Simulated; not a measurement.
# GaH (singlet): one geometry, many settings

What do other methods and options give for GaH (singlet) at this geometry, and how long do they take?

The runs use an electronic-structure code, Gaussian basis; the settings change from run to run.

17 further runs of the same task are left out: 4 for a known fault of the program, 6 that didn't finish, 7 set aside as unsound or not needed. Runs told in other sessions of the task aren't counted.

### 1 The system

The geometry is a PBE0/def2-TZVP stationary point (not a proven minimum) of the parent state, kept for this charge and spin. No spin-orbit coupling is included. The filled d shell of Ga may be among the frozen orbitals whatever the setting's name suggests.

2 atoms, charge 0, spin multiplicity 1.

Atoms are counted from 1 here; the program's logs count them from 0.

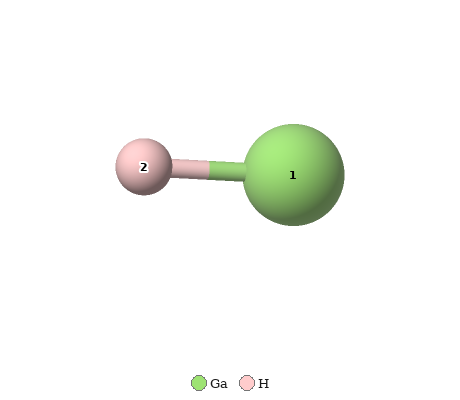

The structure; gallium green, hydrogen pink; atoms are numbered from 1 in the order of the file.

Coordinates:

```xyz
2
GaH
Ga    0.0000    0.0000    0.0000
H     0.0000    0.0000    1.6068
```

### 2 HF/pcseg-2

in.yaml reads:

```yaml
crystal:
  periodic: [false, false, false]
  atoms:
    - {symbol: Ga, position_ang: [0.000000, 0.000000, 0.000000]}
    - {symbol: H, position_ang: [0.000000, 0.000000, 1.606800]}
basis:
  gaussian: {orbitals: pcseg-2}
magnetization: {spin_polarized: false}
hamiltonian: {xc: hf}
output: {orbitals: {seedname: orbitals}}
```

Started as:

```bash
dft run in.yaml --threads 1 --pin off --events-out ev --progress --plain --max-ram 2393MiB
```

Log:

```text
Functional definition: HF
  name "HF"
  cite "Fock, Z. Phys. 61, 126 (1930) doi:10.1007/BF01340294"
  parent pbe
  exchange = exact_x
  correlation = 0
526 factors; their error is unknown
mean field evaluation 1: about -52347.9211 eV, gradient 7.0e0 eV
mean field evaluation 2: about -52348.2083 eV, gradient 2.0e0 eV
mean field evaluation 4: about -52348.2382 eV, gradient 2.3e-1 eV
mean field evaluation 8: about -52349.4506 eV, gradient 1.2e-1 eV
mean field -52349.45062674 eV, -1923.8068268006 hartree, gradient 4.2e-6 eV, S^2 0.000000; 0 other end points of the search recorded, 0 dependent functions left out
reference -52349.45062674 eV, -1923.8068268006 hartree; 16, 16 occupied and 41, 41 virtual orbitals, 526 factors
Total energy: -52349.45062674 eV, -1923.8068268006 hartree
```

Wall time 0.18 s (1 thread of Arm Neoverse V2, shared host).

### 3 MP2 on UHF/def2-TZVP

in.yaml reads:

```yaml
crystal:
  periodic: [false, false, false]
  atoms:
    - {symbol: Ga, position_ang: [0.000000, 0.000000, 0.000000]}
    - {symbol: H, position_ang: [0.000000, 0.000000, 1.606800]}
basis:
  gaussian: {orbitals: def2-TZVP}
magnetization: {spin_polarized: true, initial_magnetization: 0}
correlation: {method: mp2, electrons: outside_noble_gas}
```

Same command.

Log:

```text
Functional definition: HF
  name "HF"
  cite "Fock, Z. Phys. 61, 126 (1930) doi:10.1007/BF01340294"
  parent pbe
  exchange = exact_x
  correlation = 0
371 factors; integrals over basis functions are off by at most 1.3e-3 eV
mean field evaluation 1: about -52348.9380 eV, gradient 4.8e0 eV
mean field evaluation 2: about -52348.9383 eV, gradient 4.8e0 eV
mean field evaluation 4: about -52349.2181 eV, gradient 8.7e-1 eV
mean field evaluation 8: about -52349.2209 eV, gradient 5.3e-4 eV
mean field evaluation 16: about -52349.2156 eV, gradient 1.0e-1 eV
mean field -52349.22088463 eV, -1923.7983839337 hartree, gradient 2.1e-6 eV, S^2 0.000000; 2 other end points of the search recorded, 0 dependent functions left out
14 core orbitals not correlated: weight in the atoms' cores, before any rotation towards them, 0.999 or more for the frozen orbitals, at most 0.001 for the correlated occupied ones
reference -52349.22088463 eV, -1923.7983839337 hartree; 2, 2 occupied and 38, 38 virtual orbitals, 371 factors
second order -1.54178854 eV of doubles, -0.00000000 eV of singles
Total energy: -52350.76267316 eV, -1923.8550436174 hartree
```

Run time: 0.48 s. Hardware: 1 thread of Arm Neoverse V2, shared host.

From the report: ⟨S²⟩ of the determinant 0.000 (pure singlet: 0.00).

### 4 BCCD(T) on RHF/def2-SVPD

in.yaml reads:

```yaml
crystal:
  periodic: [false, false, false]
  atoms:
    - {symbol: Ga, position_ang: [0.000000, 0.000000, 0.000000]}
    - {symbol: H, position_ang: [0.000000, 0.000000, 1.606800]}
basis:
  gaussian: {orbitals: def2-SVPD}
magnetization: {spin_polarized: false}
correlation: {method: bccd_t, electrons: outside_noble_gas}
accuracy: high
```

The command is unchanged.

Log (excerpt; [...] marks lines left out):

```text
Functional definition: HF
  name "HF"
  cite "Fock, Z. Phys. 61, 126 (1930) doi:10.1007/BF01340294"
  parent pbe
[...]
756 factors; integrals over basis functions are off by at most 4.3e-9 eV
[...]
mean field -52342.44963940 eV, -1923.5495452612 hartree, gradient 1.4e-8 eV, S^2 0.000000; 0 other end points of the search recorded, 0 dependent functions left out
14 core orbitals not correlated: weight in the atoms' cores, before any rotation towards them, 0.999 or more for the frozen orbitals, at most 0.001 for the correlated occupied ones
reference -52342.44963940 eV, -1923.5495452612 hartree; 2, 2 occupied and 30, 30 virtual orbitals, 756 factors
second order -1.42676273 eV of doubles, -0.00000000 eV of singles
cycle   1  -1.78516469 eV  change   -3.6e-1 eV  update   6.1e-2
[...]
cycle  20  -1.97054793 eV  change   2.5e-10 eV  update  1.6e-10
perturbative correction -0.02826853 eV, -0.0010388493 hartree
Total energy: -52344.44845586 eV, -1923.6230004112 hartree
```

It took 0.66 s on 1 thread of Arm Neoverse V2, shared host.

From the report: correlation -1.9988 eV; largest double amplitude 0.08.

### 5 CCSD on RHF/def2-mTZVP

in.yaml reads:

```yaml
crystal:
  periodic: [false, false, false]
  atoms:
    - {symbol: Ga, position_ang: [0.000000, 0.000000, 0.000000]}
    - {symbol: H, position_ang: [0.000000, 0.000000, 1.606800]}
basis:
  gaussian: {orbitals: def2-mTZVP}
magnetization: {spin_polarized: false}
correlation: {method: ccsd, electrons: valence}
```

The command is unchanged.

Log (excerpt; [...] marks lines left out):

```text
Functional definition: HF
  name "HF"
  cite "Fock, Z. Phys. 61, 126 (1930) doi:10.1007/BF01340294"
  parent pbe
[...]
366 factors; integrals over basis functions are off by at most 6.4e-4 eV
[...]
mean field -52349.15235234 eV, -1923.7958654186 hartree, gradient 1.3e-6 eV, S^2 0.000000; 0 other end points of the search recorded, 0 dependent functions left out
9 core orbitals not correlated: weight in the atoms' cores, before any rotation towards them, 1.000 or more for the frozen orbitals, at most 0.000 for the correlated occupied ones
reference -52349.15235234 eV, -1923.7958654186 hartree; 7, 7 occupied and 23, 23 virtual orbitals, 366 factors
second order -4.63235806 eV of doubles, -0.00000000 eV of singles
cycle   1  -4.56002406 eV  change    7.2e-2 eV  update   8.1e-2
[...]
cycle   9  -4.90165263 eV  change   -5.3e-6 eV  update   7.9e-6
Total energy: -52354.05400497 eV, -1923.9759978304 hartree
```

Run time: 0.3 s. Hardware: 1 thread of Arm Neoverse V2, shared host.

From the report: correlation -4.9017 eV; T1 0.013; largest double amplitude 0.08.

### 6 BCCD/6-31G*

in.yaml reads:

```yaml
crystal:
  periodic: [false, false, false]
  atoms:
    - {symbol: Ga, position_ang: [0.000000, 0.000000, 0.000000]}
    - {symbol: H, position_ang: [0.000000, 0.000000, 1.606800]}
basis:
  gaussian: {orbitals: "6-31G*"}
magnetization: {spin_polarized: true, initial_magnetization: 0}
hamiltonian: {xc: {name: PBE}}
correlation: {method: bccd, electrons: valence}
scf: {lower_state_search: off}
output: {forces: true}
```

Same command.

Log (excerpt; [...] marks lines left out):

```text
Functional definition: PBE
  name "PBE"
  cite "Perdew, Burke & Ernzerhof, Phys. Rev. Lett. 77, 3865 (1996) doi:10.1103/PhysRevLett.77.3865"
  parent pbe
[...]
343 factors; integrals over basis functions are off by at most 3.5e-4 eV
[...]
mean field -52377.81254456 eV, -1924.8491080561 hartree, gradient 4.1e-6 eV, S^2 0.000000; 0 other end points of the search recorded, 0 dependent functions left out
9 core orbitals not correlated: weight in the atoms' cores, before any rotation towards them, 1.000 or more for the frozen orbitals, at most 0.000 for the correlated occupied ones
reference -52340.91525102 eV, -1923.4931575285 hartree; 7, 7 occupied and 21, 21 virtual orbitals, 343 factors
second order -6.82134380 eV of doubles, -0.51540434 eV of singles
cycle   1  -6.33975915 eV  change    9.6e-1 eV  update   9.6e-2
[...]
cycle  12  -6.81943923 eV  change    2.9e-7 eV  update   2.5e-7
[...]
Total energy: -52347.73469025 eV, -1923.7437672976 hartree
Atom 0 at     0.000000     0.000000     0.000000 Å, force    -0.000000    -0.000000    -0.987849 eV/Å
Atom 1 at     0.000000     0.000000     1.606800 Å, force     0.000000     0.000000     0.987849 eV/Å
Dipole moment:    -0.000000    -0.000000     0.092031 e Å
Checks for a lower state left out: starts, cluster_reference, orbital_swaps, neighbouring_geometries, increment
```

Wall time 2.2 s (1 thread of Arm Neoverse V2, shared host).

From the report: ⟨S²⟩ of the determinant 0.000 (pure singlet: 0.00); correlation -6.8194 eV; largest double amplitude 0.07.

### 7 The runs in one table

```csv
level,correlated,functions,energy (eV),time
HF/pcseg-2,,57,-52349.4506,0.18 s
MP2 on UHF/def2-TZVP,outside noble gas,54,-52350.7627,0.48 s
BCCD(T) on RHF/def2-SVPD,outside noble gas,46,-52344.4485,0.66 s
CCSD on RHF/def2-mTZVP,valence,39,-52354.0540,0.3 s
BCCD/6-31G* (on PBE orbitals),valence,37,-52347.7347,2.2 s
```

### 8 Outcome

| quantity | value |
| --- | --- |
| runs | 5 |
| quickest | HF/pcseg-2, 0.18 s |
| slowest | BCCD/6-31G* (on PBE orbitals), 2.2 s |

Total energies in different bases, with other cores or another treatment of relativity can't be set against each other. «valence» and «outside noble gas» are the program's key words; the logs give how many orbitals each freezes, and for Ga to Kr the 3d shell needn't follow the word's plain sense. BCCD/6-31G* (on PBE orbitals) took 12 times as long as HF/pcseg-2; the jobs differ in more than the method.
